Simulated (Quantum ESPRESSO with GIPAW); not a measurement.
# NMR shielding of HfSiO₄ under strain

Hafnon (HfSiO₄) in the tetragonal space group I4₁/amd. The magnetic shielding tensors come from a GIPAW calculation (PBEsol, Quantum ESPRESSO), with the atoms relaxed in each cell. The cell was strained along its z axis alone, from −1.5 to 1.5 %. Lines are parabolas through the points.

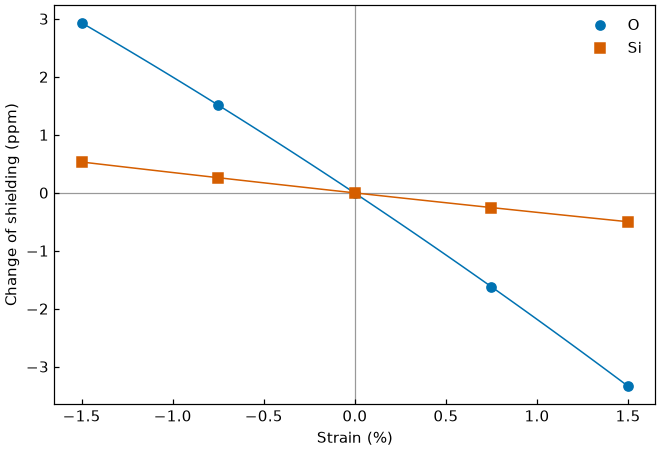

O moves more, by −2.1 ppm for 1 % of strain near zero. The shift changes the opposite way, as it counts down from a reference: δ = σ(reference) − σ. Zero strain is the given cell, which needn't be this functional's own rest cell. No spin–orbit coupling is included, which matters for Hf and for light atoms bound to it.

Measured cost of this study's runs, whether or not they are used above (PBEsol, HfSiO4, 12 atoms, k-mesh 4×4×4, cutoff 55 Ry), all on 8 MPI ranks of Arm Neoverse V2, shared host:

| program | run | runs | wall time |
| --- | --- | --- | --- |
| Quantum ESPRESSO's pw.x | SCF | 5 | 48 to 77 s each |
| Quantum ESPRESSO's gipaw.x | NMR shieldings | 5 | 7.3 to 7.6 min each |

Each time is that of one step. Some steps read the files of earlier runs, which need not all be listed here.

[This study's Quantum ESPRESSO runs used a patched development version (8.0dev).]
